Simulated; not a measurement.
Single-point calculation of Co$_{3}$O$_{4}$ (part 1 of 2)

The run: single-point calculation of Co$_{3}$O$_{4}$ (Imma, 14 atoms in the cell). Method and program: DFT PBEsol, scalar-relativistic, plane waves, PAW, spin-polarised.

The structure derives from a Materials Project entry. Figures and captions count atoms from 1; the log counts them from 0 in places.

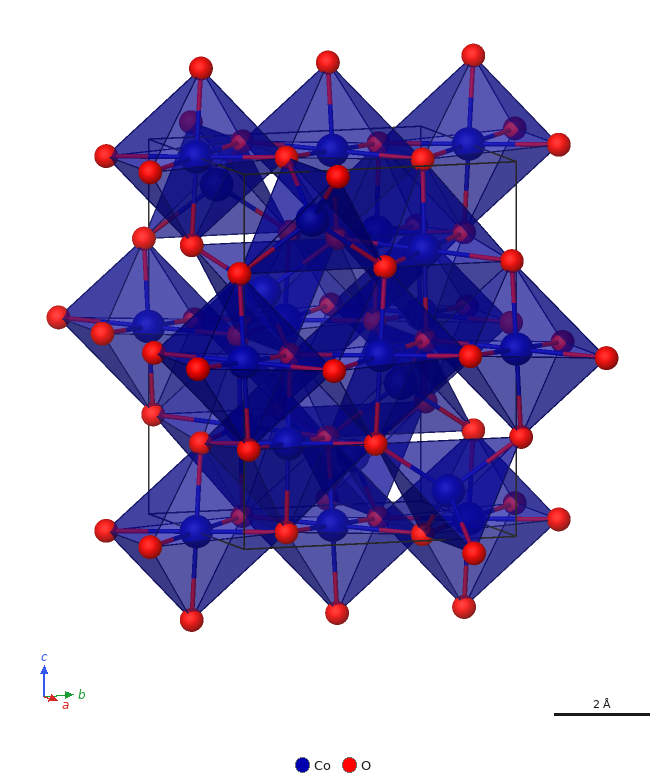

**Figure 1.** The structure (polyhedral view of the cell 2 times as large as that of the calculation, set on its symmetry axes, seen slightly off an axis; polyhedra are completed across the faces of the cell). An atom can appear more than once, as a periodic image.

The input
```yaml
crystal:
  lattice:
    - [-3.0003545381, 3.0586295118, 3.9975655899]
    - [3.0003545381, -3.0586295118, 3.9975655899]
    - [3.0003545381, 3.0586295118, -3.9975655899]
  atoms:
    - { symbol: Co, position: [0.119815, 0.869815, 0.25], spin: 3.0 }
    - { symbol: Co, position: [0.880185, 0.130185, 0.75], spin: 3.0 }
    - { symbol: Co, position: [0.5, 0.5, 0.5] }
    - { symbol: Co, position: [0.5, 0.0, 0.0] }
    - { symbol: Co, position: [0.0, 0.5, 0.5] }
    - { symbol: Co, position: [0.5, 0.5, 0.0] }
    - { symbol: O, position: [0.718294, 0.7352585, 0.9830355] }
    - { symbol: O, position: [0.7388855, 0.719153, 0.4802675] }
    - { symbol: O, position: [0.2611145, 0.741382, 0.9802675] }
    - { symbol: O, position: [0.2611145, 0.280847, 0.5197325] }
    - { symbol: O, position: [0.252223, 0.7352585, 0.5169645] }
    - { symbol: O, position: [0.7388855, 0.258618, 0.0197325] }
    - { symbol: O, position: [0.281706, 0.2647415, 0.0169645] }
    - { symbol: O, position: [0.747777, 0.2647415, 0.4830355] }
basis:
  ecutwfc: 420
kpoints:
  mp_grid: { grid: [4, 4, 4] }
hamiltonian:
  xc: pbesol
scf:
  occupations: { method: gaussian, width: 0.1 }
  lower_state_search: "off"
output:
  forces: true
  stress: true
  eigenvalues: true
  populations: true
magnetization:
  spin_polarized: true
```

Run on 4 threads of Intel Xeon @ 2.50GHz (Skylake/Cascade Lake), 192 GiB of memory available, shared host.

Run as:
```bash
dft run input.yaml --threads 4 --pin off --max-ram 10240MiB --backend cpu --events-out ev --progress --plain --runs-dir out
```

The program's output
```
Engine: dft, x86_64-unknown-linux-gnu
Pseudopotentials: kind: paw
Pseudopotential: Co, paw, valence charge 17, recommended cutoff 420 eV (normal), Co.paw
Pseudopotential: O, paw, valence charge 6, recommended cutoff 420 eV (normal), O.paw
Functional definition: PBEsol
  exchange = pbesol_x
  correlation = pbesol_c
Crystal: 14 atoms, lattice volume = 146.742 Å³
Basis set: ecut = 420 eV, 2885 PW (Γ), exchange–correlation on 80×80×80 points (8 copies of the dense FFT grid, shifted against one another)
Bands: 94, of which v1, the nominal top of the filled ones, is band 75 counted from 1 (74 counted from 0)
Symmetry: 8 space group operations
Space group: Imma (ITA 74), of the structure as read, at distance tolerance 5.3e-5 Å
Magnetic group: BNS 74.554 (UNI 652), of the structure as read, at distance tolerance 5.3e-5 Å
k-points: 18 of 64
Non-local potential: Co, projectors of the file, l = 0: 3, l = 1: 2, l = 2: 3, l = 3: 1
Non-local potential: O, projectors of the file, l = 0: 2, l = 1: 2, l = 2: 1
PAW form: soft (Blöchl's): semilocal exchange-correlation on the pseudo side does not see the compensation charge
PAW frozen core: Co, regenerated for the run's functional, and the local potential with it (the file was generated under x = pbe(κ = 0.804, μ = 0.2195149727645171), c = pbe(β = 0.06672455060314922))
PAW frozen core: O, regenerated for the run's functional, and the local potential with it (the file was generated under x = pbe(κ = 0.804, μ = 0.2195149727645171), c = pbe(β = 0.06672455060314922))
PAW one-centre angular grid: Co, 590 points (default); XC on 64 Gauss nodes
PAW one-centre angular grid: O, 110 points (default); XC on 64 Gauss nodes
Initial density: superposition of atomic densities (chi_scale 0.1, normalization cell, long waves kept (reshape's long-wave potential 0.01 eV rms))
Starting moments: Σ|m| = 6 μB on 2 of 14 sites
Initial wavefunctions: pseudopotential atomic-orbital guess
Functional: x = pbesol(κ = 0.804, μ = 0.12345679012345678), c = pbesol(β = 0.046)
SCF iter   1: F=—  HF=-35059.667012 eV  |F-HF|=—  |Δ(HF+E_count)|=         —  Δρ=2.89e-1 (↑1.92e-1 ↓2.89e-1)  dr2=2.45e2  dr2_m=1.28e1  M=2.013 μB ∫|m|=2.495 μB  β_m=0.30  ethr=3.10e-3  ⟨swp⟩=5.8  Hψ=11137  notcnv=0  defer=16
preconditioner: auto → Kerker (q_TF=auto, 2.738 Å⁻¹)  [metal: Δε(μ)=0.029 eV  Ē_g=9.901 eV  σ=0.100 eV  W_gap=0.16  n_scr=58 (ndim 8)  ℏωp=31.0 eV  f_vac=0.000  D(μ)=8.21/eV (n_scr^D=68)]
spin=Collinear: Kerker preconditioning applied to the charge; magnetization (m = ρ↑ − ρ↓) channel mixes plain (no charge-response kernel on spin).
SCF iter   2: F=—  HF=-35041.649600 eV  |F-HF|=—  |Δ(HF+E_count)|=    1.80e1  Δρ=1.15e-1 (↑1.04e-1 ↓1.15e-1)  dr2=3.45e1  dr2_m=1.28e0  M=6.023 μB ∫|m|=7.680 μB  β_m=0.30  ethr=3.10e-3  ⟨swp⟩=3.7  Hψ=8052  notcnv=0  defer=346
SCF iter   3: F=—  HF=-35037.166490 eV  |F-HF|=—  |Δ(HF+E_count)|=    4.48e0  Δρ=7.89e-2 (↑5.00e-2 ↓7.89e-2)  dr2=8.45e0  dr2_m=1.47e0  M=5.858 μB ∫|m|=5.985 μB  β_m=0.30  ethr=3.10e-3  ⟨swp⟩=2.9  Hψ=7156  notcnv=0  defer=326
SCF iter   4: F=—  HF=-35037.055843 eV  |F-HF|=—  |Δ(HF+E_count)|=   1.11e-1  Δρ=6.02e-2 (↑3.94e-2 ↓6.02e-2)  dr2=1.30e1  dr2_m=3.79e-1  M=6.002 μB ∫|m|=7.395 μB  β_m=0.30  ethr=3.10e-3  ⟨swp⟩=2.1  Hψ=4778  notcnv=0  defer=323
SCF iter   5: F=—  HF=-35037.364328 eV  |F-HF|=—  |Δ(HF+E_count)|=   3.08e-1  Δρ=6.74e-2 (↑2.50e-2 ↓6.74e-2)  dr2=5.61e0  dr2_m=1.69e0  M=5.729 μB ∫|m|=5.976 μB  β_m=0.30  ethr=3.10e-3  ⟨swp⟩=3.2  Hψ=5561  notcnv=0  defer=323
SCF iter   6: F=—  HF=-35036.836940 eV  |F-HF|=—  |Δ(HF+E_count)|=   5.27e-1  Δρ=3.97e-2 (↑1.74e-2 ↓3.97e-2)  dr2=1.60e0  dr2_m=7.74e-1  M=5.950 μB ∫|m|=6.342 μB  β_m=0.30  ethr=3.10e-3  ⟨swp⟩=2.1  Hψ=4252  notcnv=0  defer=344
SCF iter   7: F=—  HF=-35036.908218 eV  |F-HF|=—  |Δ(HF+E_count)|=   7.13e-2  Δρ=2.40e-2 (↑2.40e-2 ↓2.03e-2)  dr2=1.59e0  dr2_m=1.67e-1  M=5.998 μB ∫|m|=6.461 μB  β_m=0.30  ethr=1.07e-3  ⟨swp⟩=2.6  Hψ=5005  notcnv=0  defer=344
Mixer restart at iter 7: flushing history
spin-set hold released at iteration 7 (the charge has settled, or the pull on large starting moments outlasts its swing): the magnetisation degrees of freedom join the quasi-Newton model from the next iteration; the mixer history was flushed
SCF iter   8: F=—  HF=-35036.754743 eV  |F-HF|=—  |Δ(HF+E_count)|=   1.53e-1  Δρ=1.25e-2 (↑1.25e-2 ↓8.31e-3)  dr2=1.92e-1  dr2_m=9.31e-2  M=5.999 μB ∫|m|=6.497 μB  β_m=0.32  ethr=1.06e-3  ⟨swp⟩=2.0  Hψ=4665  notcnv=0  defer=352
SCF iter   9: F=—  HF=-35036.792696 eV  |F-HF|=—  |Δ(HF+E_count)|=   3.80e-2  Δρ=3.01e-2 (↑7.69e-3 ↓3.01e-2)  dr2=1.07e0  dr2_m=3.73e-1  M=5.969 μB ∫|m|=6.254 μB  β_m=0.43  ethr=1.28e-4  ⟨swp⟩=2.3  Hψ=4128  notcnv=0  defer=352  recentre
SCF iter  10: F=—  HF=-35036.771744 eV  |F-HF|=—  |Δ(HF+E_count)|=   2.10e-2  Δρ=8.90e-3 (↑7.24e-3 ↓8.90e-3)  dr2=6.41e-2  dr2_m=7.08e-2  M=5.997 μB ∫|m|=6.393 μB  β_m=0.70  ethr=1.28e-4  ⟨swp⟩=2.2  Hψ=4105  notcnv=0  defer=352
SCF iter  11: F=—  HF=-35036.806234 eV  |F-HF|=—  |Δ(HF+E_count)|=   3.45e-2  Δρ=8.07e-3 (↑6.27e-3 ↓8.07e-3)  dr2=2.51e-1  dr2_m=3.02e-3  M=5.999 μB ∫|m|=6.388 μB  β_m=0.59  ethr=4.27e-5  ⟨swp⟩=2.2  Hψ=5474  notcnv=0  defer=352
SCF iter  12: F=—  HF=-35036.801841 eV  |F-HF|=—  |Δ(HF+E_count)|=   4.39e-3  Δρ=6.33e-3 (↑4.21e-3 ↓6.33e-3)  dr2=1.22e-1  dr2_m=5.64e-3  M=5.999 μB ∫|m|=6.373 μB  β_m=0.52  ethr=4.27e-5  ⟨swp⟩=2.1  Hψ=4365  notcnv=0  defer=354
SCF iter  13: F=—  HF=-35036.797526 eV  |F-HF|=—  |Δ(HF+E_count)|=   4.31e-3  Δρ=2.89e-3 (↑1.97e-3 ↓2.89e-3)  dr2=3.06e-2  dr2_m=9.11e-4  M=5.999 μB ∫|m|=6.382 μB  β_m=0.58  ethr=4.27e-5  ⟨swp⟩=1.6  Hψ=3291  notcnv=0  defer=354
SCF iter  14: F=—  HF=-35036.797304 eV  |F-HF|=—  |Δ(HF+E_count)|=   2.22e-4  Δρ=1.05e-3 (↑4.33e-4 ↓1.05e-3)  dr2=2.65e-3  dr2_m=3.08e-4  M=6.000 μB ∫|m|=6.366 μB  β_m=0.77  ethr=2.04e-5  ⟨swp⟩=1.2  Hψ=3093  notcnv=0  defer=354
SCF iter  15: F=—  HF=-35036.797506 eV  |F-HF|=—  |Δ(HF+E_count)|=   2.02e-4  Δρ=7.87e-4 (↑1.99e-4 ↓7.87e-4)  dr2=1.15e-3  dr2_m=1.28e-4  M=5.999 μB ∫|m|=6.355 μB  β_m=0.78  ethr=1.76e-6  ⟨swp⟩=1.5  Hψ=3367  notcnv=0  defer=354
SCF iter  16: F=—  HF=-35036.797473 eV  |F-HF|=—  |Δ(HF+E_count)|=   3.31e-5  Δρ=1.85e-4 (↑9.25e-5 ↓1.85e-4)  dr2=5.93e-5  dr2_m=1.06e-5  M=6.000 μB ∫|m|=6.358 μB  β_m=0.88  ethr=7.65e-7  ⟨swp⟩=1.3  Hψ=3069  notcnv=0  defer=354
SCF iter  17: F=—  HF=-35036.797480 eV  |F-HF|=—  |Δ(HF+E_count)|=   7.65e-6  Δρ=7.19e-5 (↑4.94e-5 ↓7.19e-5)  dr2=1.13e-5  dr2_m=1.09e-6  M=6.000 μB ∫|m|=6.359 μB  β_m=0.88  ethr=3.95e-8  ⟨swp⟩=1.1  Hψ=3288  notcnv=0  defer=354
SCF iter  18: F=—  HF=-35036.797481 eV  |F-HF|=—  |Δ(HF+E_count)|=   3.89e-8  Δρ=5.47e-5 (↑2.52e-5 ↓5.47e-5)  dr2=6.42e-6  dr2_m=8.43e-7  M=6.000 μB ∫|m|=6.358 μB  β_m=0.94  ethr=7.53e-9  ⟨swp⟩=2.3  Hψ=4871  notcnv=0  defer=354
SCF iter  19: F=—  HF=-35036.797481 eV  |F-HF|=—  |Δ(HF+E_count)|=   6.86e-7  Δρ=4.49e-5 (↑3.05e-5 ↓4.49e-5)  dr2=6.53e-6  dr2_m=2.88e-7  M=6.000 μB ∫|m|=6.359 μB  β_m=0.97  ethr=4.28e-9  ⟨swp⟩=1.5  Hψ=3563  notcnv=0  defer=354
SCF iter  20: F=—  HF=-35036.797482 eV  |F-HF|=—  |Δ(HF+E_count)|=   8.37e-7  Δρ=8.35e-5 (↑5.43e-5 ↓8.35e-5)  dr2=2.28e-5  dr2_m=3.89e-7  M=6.000 μB ∫|m|=6.359 μB  β_m=0.62  ethr=4.28e-9  ⟨swp⟩=2.0  Hψ=4338  notcnv=0  defer=354  recentre
SCF iter  21: F=—  HF=-35036.797481 eV  |F-HF|=—  |Δ(HF+E_count)|=   9.78e-7  Δρ=2.61e-5 (↑1.26e-5 ↓2.61e-5)  dr2=1.73e-6  dr2_m=9.53e-8  M=6.000 μB ∫|m|=6.360 μB  β_m=0.54  ethr=4.28e-9  ⟨swp⟩=2.0  Hψ=3830  notcnv=0  defer=354
SCF iter  22: F=—  HF=-35036.797481 eV  |F-HF|=—  |Δ(HF+E_count)|=   4.38e-8  Δρ=8.34e-6 (↑5.42e-6 ↓8.34e-6)  dr2=1.11e-7  dr2_m=2.39e-8  M=6.000 μB ∫|m|=6.360 μB  β_m=0.57  ethr=1.16e-9  ⟨swp⟩=1.3  Hψ=3131  notcnv=0  defer=354
SCF iter  23: F=-35036.797481 eV  HF=-35036.797481 eV  |F-HF|=4.28e-8  |Δ(HF+E_count)|=   2.87e-9  Δρ=5.31e-6 (↑2.16e-6 ↓5.31e-6)  dr2=5.81e-8  dr2_m=7.71e-9  M=6.000 μB ∫|m|=6.360 μB  ethr=6.67e-11  ⟨swp⟩=10.2  Hψ=12585  notcnv=0
SCF 1 converged in 23 iterations: F = -35036.797481 eV  dr2 = 5.81e-8
  greatest PAW one-centre occupation: 1.003 electrons in one spin orbital (limit 2), on the Co atom at site 1 (counted from 0), in its partial waves of l = 1
```

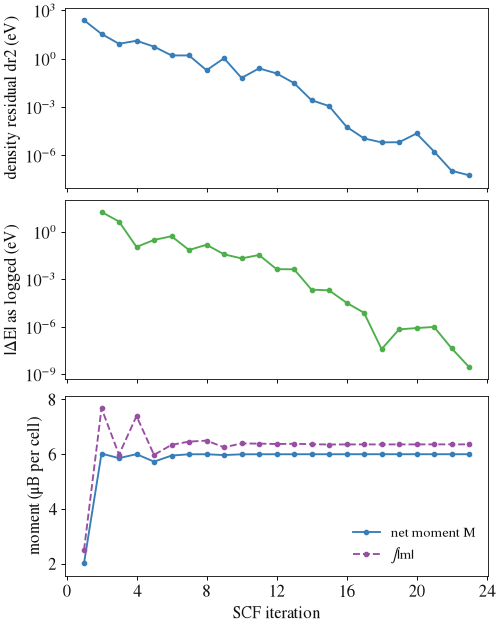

**Figure 2.** Convergence of the self-consistent field: density residual dr2, size of the energy change and magnetic moment against the SCF iteration. The residual falls unevenly and jumps up by a factor of two or more 3 times on the way down. The net moment goes from 2.0 to 6.0 μB per cell.

```
SCF converged after 23 iterations
Magnetization: 5.9995 μB (77.9998 up, 72.0002 down)
Absolute magnetization: 6.5718 μB (∫|ρ↑−ρ↓|, with the PAW one-centre terms)
Spin contamination: 0.3738 ħ² per cell (⟨S²⟩ above its minimum at these occupations)
Per-site moments (μB) at R_I (Å): [(2.2349512142398997, 0.8066801217101126), (2.2349512142399, 0.8066801217101126), (0.02171521605841583, 0.7893549999858274), (0.021715216058416163, 0.789354999985827), (0.08205032685730927, 0.7770605779748817), (0.08205032685730952, 0.7770605779748818), (0.09249248296896288, 0.7770605779748818), (0.08893634743645551, 0.7893549999858274), (0.08893634743645552, 0.789354999985827), (0.08893634743645565, 0.7893549999858274), (0.09249248296896288, 0.7770605779748817), (0.08893634743645545, 0.7893549999858276), (0.09249248296896302, 0.7770605779748818), (0.09249248296896308, 0.7770605779748818)]
Free energy (F): -35036.797481 eV
Harris-Foulkes:  -35036.797481 eV  (|F-HF|=4.28e-8)
Internal energy: -35036.778103 eV  (E = F + TS)
E sigma→0 (E₀):  -35036.787792 eV
Entropy (-TS):   -0.019378 eV (-1.384 meV/atom)
Fermi energy:    10.548465 eV
--- Per-component energies (eV) ---
  E_band       = -2236.056120
  E_kinetic    = 4048.309447
  E_local      = -23992.344430  (includes V_loc(G=0)·N_el)
  E_nonlocal   = 3143.605772
  E_hartree    = 9844.525983
  E_xc         = -1503.606885
  E_vxc        = -1941.037014  (∫ρ·V_xc dr)
  E_paw        = -10103.501547  (= ΣΔE_a)
  E_vpaw       = -3183.646995  (= ΣTr[D̂ρ^β])
  E_aug_tail   = 0.019872  (compensation charges beyond the density's cutoff)
  E_ewald      = -16475.199134
  E_core_change = 1.412819  (= ΣΔE_core)
  E_smearing   = -0.019378  (= −TS)
  E_closure    = -0.000000  (closes the sum)
  Σ components = -35036.797481   (vs F -35036.797481, Δ=0.00e0)
```

Time and hardware: the PBEsol single point behind this (14 atoms in its input) needed 32 s of wall time on 4 threads of Intel Xeon Platinum 8259CL (Skylake/Cascade Lake). The machine was shared, and the program was a development build.
